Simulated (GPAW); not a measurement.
# Sr2TaGaO6 (I4/m): changed settings of a GW run in GPAW

What do changed inputs do to GW on Sr2TaGaO6 (I4/m)?

Main program and level: GPAW 26.7.0; LDA and many-body steps on it, plane waves.

### 1. The structure

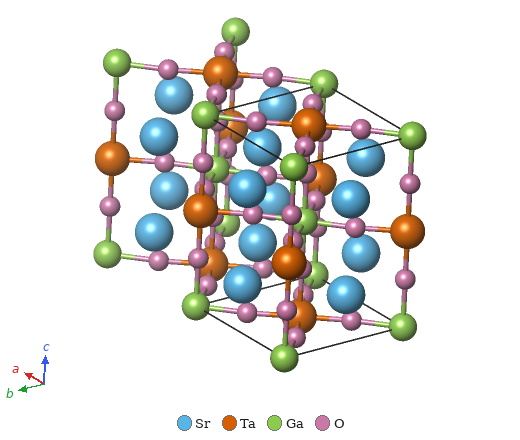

The cell as given, from a free direction (strontium blue, tantalum orange, gallium green, oxygen pink). 2×1×1 cells are drawn. This picture shows the conventional cell, with its axes. Some periodic images of atoms are drawn too.

As a file:

```xyz
10
Lattice="-2.7877 2.7877 3.9474 2.7877 -2.7877 3.9474 2.7877 2.7877 -3.9474" Properties=species:S:1:pos:R:3 pbc="T T T"
Sr    0.0000    2.7877    1.9737
Sr    2.7877    0.0000    1.9737
Ta    0.0000    0.0000    3.9474
Ga    0.0000    0.0000    0.0000
O     0.0000    0.0000    1.9729
O     0.0000    0.0000    5.9220
O     1.4892    1.2974    0.0000
O     1.4903   -1.2985    3.9474
O     1.2985    1.4903    3.9474
O     1.2974    4.0862    0.0000
```

The cell and positions come from the Crystallography Open Database and are kept as given unless a step says otherwise. Spin-orbit coupling is left out unless a step names it.

### 2. Base

This step: GPAW 26.7.0; G0W0 on LDA, plane waves, PAW.

G0W0 replaces the xc potential by the self-energy, built once from these orbitals. Only a window of levels is corrected, while the sums run over the empty bands that the input names.

The input, run.py:

```python
import json
import numpy as np
from gpaw.mpi import world
from gpaw.response.g0w0 import G0W0

gw = G0W0('full.gpw',
    filename='gw',
    kpts=[0],
    bands=(34, 38),
    ecut=80,
    nbands=199,
    integrate_gamma='WS',
    mpa={'npoles': 4, 'wrange': [0, 40], 'varpi': 20.0, 'eta0': 0.01, 'eta_rest': 1.0, 'alpha': 1})
gw.calculate()
res = {mode: {k: v for k, v in r.items() if k != 'sigma_eskwn'}
       for mode, r in gw.all_results.items()}

if world.rank == 0:
    with open('result.json', 'w') as f:
        json.dump(res, f, default=lambda x: x.tolist())
```

Command:

```bash
$ mpirun -n 4 gpaw python run.py
```

Numbers of over 12 decimals in the logs are rounded to 6 here.

Output:

```text
Using integrator: PointIntegrator
FrequencyGridDescriptor(from 0.000+0.010j to 40.000+20.000j eV, 8 points)
Nonperiodic BCs:  [False False False]
Using integrator: PointIntegrator
FrequencyGridDescriptor(from 0.000+0.010j to 40.000+20.000j eV, 8 points)
Nonperiodic BCs:  [False False False]
  ___  _ _ _
 |   || | | |
 | | || | | |
 |__ ||_____|
 |___|

BZ k-points: Symmetries present (total): 8

  [... matrices ...]
64 k-points: 4 x 4 x 4 Monkhorst-Pack grid + [1/8,1/8,1/8]
14 k-points in the irreducible part of the Brillouin zone
       k-points in crystal coordinates                weights
   0:     0.00000000    0.00000000    0.00000000          1/64
   1:     0.25000000   -0.25000000    0.00000000          4/64
   2:     0.25000000   -0.25000000    0.25000000          4/64
   3:     0.25000000    0.00000000    0.00000000          8/64
   4:     0.25000000    0.25000000   -0.25000000          2/64
   5:     0.25000000    0.25000000    0.25000000          2/64
   6:     0.50000000    0.00000000    0.25000000          8/64
   7:     0.50000000    0.00000000    0.50000000          4/64
   8:     0.50000000    0.25000000    0.00000000          8/64
   9:     0.50000000    0.25000000    0.25000000          8/64
          ...
  13:     0.50000000    0.50000000    0.50000000          1/64

Distributing spins, k-points and bands (1 x 1 x 4) over 4 processes
Number of blocks: 1

Quasi particle states:
k-points (IBZ indices): [0]
Band range: (34, 38)
  [... matrices ...]
Computational parameters:
Plane wave cut-off: 80 eV
Number of bands: 199
Coulomb cutoff: None
Broadening: 0.1 eV

fxc modes: GW
Kernel: RPA
Using multipole approximation:
  Number of poles: 4
  Energy range: Re(E[-1]) = 1.470 Hartree
  Imaginary range: Im(E[-1]) = 0.735 Hartree
  Imaginary shift: Im(E[1]) = 0.037 Hartree
  Imaginary Origin shift: Im(E[0])= 0.000 Hartree
Summing all q:

Calculating screened Coulomb potential
No Coulomb truncation
FrequencyGridDescriptor(from 0.000+0.010j to 40.000+20.000j eV, 8 points)
Removing empty qpoint cache files...

Calculating chi0 body with:
    Ground state adapter containing:
    Number of spins: 1
    Number of kpoints: 64
    Number of irreducible kpoints: 14
    Number of completely occupied states: 36
    Number of partially occupied states: 36
    Occupied states memory: 18.0 M / cpu

    Linear response parametrization:
    q_c: [0.0, 0.0, 0.0]
    Number of frequency points: 8
    Planewave cutoff: 80.0
    Number of bands: 199
    Number of planewaves: 181
    Broadening (eta): 1e-06
    comm.size: 4
    kncomm.size: 4
    blockcomm.size: 1

    Memory estimate of potentially large arrays:
        chi0_wGG: 3.999146 M / cpu
Integrating chi0 body.

Symmetries of q_c:
    Direct symmetries (Uq -> q): 8
    Indirect symmetries (TUq -> q): 0
In total 8 allowed symmetries.

  [... matrices ...]
14 groups of equivalent kpoints. 78.125% reduction.

Integral kind: response function
Integrating chi0 head and wings.

Symmetries of q_c:
    Direct symmetries (Uq -> q): 8
    Indirect symmetries (TUq -> q): 0
In total 8 allowed symmetries.

  [... matrices ...]
14 groups of equivalent kpoints. 78.125% reduction.

Integral kind: response function wings

Calculating chi0 body with:
    Ground state adapter containing:
    Number of spins: 1
    Number of kpoints: 64
    Number of irreducible kpoints: 14
    Number of completely occupied states: 36
    Number of partially occupied states: 36
    Occupied states memory: 18.0 M / cpu

    Linear response parametrization:
[... the further q-points ...]

Results:
f:      Occupation numbers
eps:     KS-eigenvalues [eV]
vxc:     KS vxc [eV]
exx:     Exact exchange [eV]
sigma:   Self-energies [eV]
dsigma:  Self-energy derivatives
Z:       Renormalization factors
qp:      QP-energies [eV]

k-point 0 (0): (0.000, 0.000, 0.000)                GW
band       f     eps     vxc     exx   sigma  dsigma       Z      qp
                                                                   GW
  34   1.000   6.176 -21.068 -26.049   4.719  -0.319   0.758   5.978
  35   1.000   6.176 -21.068 -26.049   4.719  -0.319   0.758   5.978
  36   0.000  10.116 -18.923 -13.086  -3.654  -0.242   0.805  11.875
  37   0.000  10.116 -18.923 -13.086  -3.654  -0.242   0.805  11.875
```

Run time: 8.9 min. Hardware: 4 MPI ranks of Intel Xeon 6975P-C (Granite Rapids), shared host; peak memory 3.1 GiB; 36 min of CPU time.

Numbers from this step:

```yaml
g0w0_gap_on_the_points_computed: 5.897 eV
least_direct_g0w0_gap_on_the_computed_points: 5.897 eV
z_at_the_valence_top: 0.7579
z_at_the_conduction_bottom: 0.8052
starting_gap_on_the_mesh: 3.940 eV
k_of_the_valence_top: 0, 0, 0
k_of_the_conduction_bottom: 0, 0, 0
```

The gap on the mesh goes from 3.94 eV to 5.90 eV, a correction of +1.96 eV.

### 3. Number of poles

run.py, as its differences from that of step 2:

```diff
@@ -12,3 +12,3 @@
     integrate_gamma='WS',
-    mpa={'npoles': 4, 'wrange': [0, 40], 'varpi': 20.0, 'eta0': 0.01, 'eta_rest': 1.0, 'alpha': 1})
+    mpa={'npoles': 3, 'wrange': [0, 60], 'varpi': 20.0, 'eta0': 0.01, 'eta_rest': 1.0, 'alpha': 1})
 gw.calculate()
```

Command:

```bash
$ mpirun -n 4 gpaw python run.py
```

Output:

```text
Using integrator: PointIntegrator
FrequencyGridDescriptor(from 0.000+0.010j to 60.000+20.000j eV, 6 points)
Nonperiodic BCs:  [False False False]
Using integrator: PointIntegrator
FrequencyGridDescriptor(from 0.000+0.010j to 60.000+20.000j eV, 6 points)
Nonperiodic BCs:  [False False False]
  ___  _ _ _
 |   || | | |
 | | || | | |
 |__ ||_____|
 |___|

BZ k-points: Symmetries present (total): 8

  [... matrices ...]
64 k-points: 4 x 4 x 4 Monkhorst-Pack grid + [1/8,1/8,1/8]
14 k-points in the irreducible part of the Brillouin zone
       k-points in crystal coordinates                weights
   0:     0.00000000    0.00000000    0.00000000          1/64
   1:     0.25000000   -0.25000000    0.00000000          4/64
   2:     0.25000000   -0.25000000    0.25000000          4/64
[...]
9:     0.50000000    0.25000000    0.25000000          8/64
          ...
  13:     0.50000000    0.50000000    0.50000000          1/64

Distributing spins, k-points and bands (1 x 1 x 4) over 4 processes
Number of blocks: 1

Quasi particle states:
k-points (IBZ indices): [0]
Band range: (34, 38)
  [... matrices ...]
Computational parameters:
Plane wave cut-off: 80 eV
Number of bands: 199
Coulomb cutoff: None
Broadening: 0.1 eV

fxc modes: GW
Kernel: RPA
Using multipole approximation:
  Number of poles: 3
  Energy range: Re(E[-1]) = 2.205 Hartree
  Imaginary range: Im(E[-1]) = 0.735 Hartree
  Imaginary shift: Im(E[1]) = 0.037 Hartree
  Imaginary Origin shift: Im(E[0])= 0.000 Hartree
Summing all q:

Calculating screened Coulomb potential
No Coulomb truncation
FrequencyGridDescriptor(from 0.000+0.010j to 60.000+20.000j eV, 6 points)
Removing empty qpoint cache files...

Calculating chi0 body with:
    Ground state adapter containing:
    Number of spins: 1
    Number of kpoints: 64
    Number of irreducible kpoints: 14
    Number of completely occupied states: 36
    Number of partially occupied states: 36
    Occupied states memory: 18.0 M / cpu

    Linear response parametrization:
    q_c: [0.0, 0.0, 0.0]
    Number of frequency points: 6
    Planewave cutoff: 80.0
    Number of bands: 199
    Number of planewaves: 181
    Broadening (eta): 1e-06
    comm.size: 4
    kncomm.size: 4
    blockcomm.size: 1

    Memory estimate of potentially large arrays:
        chi0_wGG: 2.999359 M / cpu
Integrating chi0 body.

Symmetries of q_c:
    Direct symmetries (Uq -> q): 8
    Indirect symmetries (TUq -> q): 0
In total 8 allowed symmetries.

  [... matrices ...]
14 groups of equivalent kpoints. 78.125% reduction.

Integral kind: response function
Integrating chi0 head and wings.

Symmetries of q_c:
    Direct symmetries (Uq -> q): 8
    Indirect symmetries (TUq -> q): 0
In total 8 allowed symmetries.

  [... matrices ...]
14 groups of equivalent kpoints. 78.125% reduction.

Integral kind: response function wings

Calculating chi0 body with:
    Ground state adapter containing:
    Number of spins: 1
    Number of kpoints: 64
    Number of irreducible kpoints: 14
    Number of completely occupied states: 36
    Number of partially occupied states: 36
    Occupied states memory: 18.0 M / cpu

    Linear response parametrization:
[... the further q-points ...]

Results:
f:      Occupation numbers
eps:     KS-eigenvalues [eV]
vxc:     KS vxc [eV]
exx:     Exact exchange [eV]
sigma:   Self-energies [eV]
dsigma:  Self-energy derivatives
Z:       Renormalization factors
qp:      QP-energies [eV]

k-point 0 (0): (0.000, 0.000, 0.000)                GW
band       f     eps     vxc     exx   sigma  dsigma       Z      qp
                                                                   GW
  34   1.000   6.176 -21.068 -26.049   4.718  -0.307   0.765   5.975
  35   1.000   6.176 -21.068 -26.049   4.718  -0.307   0.765   5.975
  36   0.000  10.116 -18.923 -13.086  -3.635  -0.231   0.812  11.906
  37   0.000  10.116 -18.923 -13.086  -3.635  -0.231   0.812  11.906
```

It took 8.2 min on 4 MPI ranks; peak memory 3.1 GiB; 33 min of CPU time.

This step gave:

```
G0W0 gap on the points computed              : 5.931 eV
least direct G0W0 gap on the computed points : 5.931 eV
Z at the valence top                         : 0.7654
Z at the conduction bottom                   : 0.8124
starting gap on the mesh                     : 3.940 eV
k of the valence top                         : 0, 0, 0
k of the conduction bottom                   : 0, 0, 0
```

Against G0W0 in GPAW (4×4×4 mesh, 199 bands, screening to 80 eV, multipole), the gap moves by +0.034 eV.

### 4. Side by side

Times are wall times on 4 MPI ranks of Intel Xeon 6975P-C (Granite Rapids), shared host, good to a factor of about two.

| run | mesh | bands | screening cutoff (eV) | DFT gap (eV) | gap on the mesh (eV) | direct (eV) | time |
| --- | --- | --- | --- | --- | --- | --- | --- |
| base | 4×4×4 | 199 | 80 | 3.940 | 5.897 | 5.897 | 8.9 min |
| number of poles | 4×4×4 | 199 | 80 | 3.940 | 5.931 | 5.931 | 8.2 min |

### 5. What came out

```json
{
 "base": "5.897 eV",
 "number of poles": "5.931 eV",
 "known limits": "not at the basis limit; no spin-orbit coupling"
}
```

In words: Number of poles: +0.034 eV against base. Bands and cutoff are finite, so the gap is not at the basis limit. The miss can reach some tenths of an eV and take either sign; the mesh is an error of its own. These stock PAW sets were not made for GW; the filled d or f shell of Ga and Ta lies in the frozen core, which bears on start and correction. In the G0W0 runs levels were corrected at 1 k point alone, so a gap called «on the mesh» is the least over those, and an edge elsewhere would be missed. The many-body steps are scalar-relativistic: spin-orbit coupling is not in them.

[Paths, hosts, dates, memory and timing lines, banners, echoed tables and standing remarks are left out of the program output.]

[Logs are printed without paths, hosts, clocks, repeated set-up lines and the standing remarks that a program may print on its own settings, such as how far it seeks lower states.]

[Runs of the session that timed out or met a known fault of the program may be left out.]

[Hosts, paths, dates, database ids (printed as entryN), source tags and the programs' standing remarks are cut or masked in the printed files.]
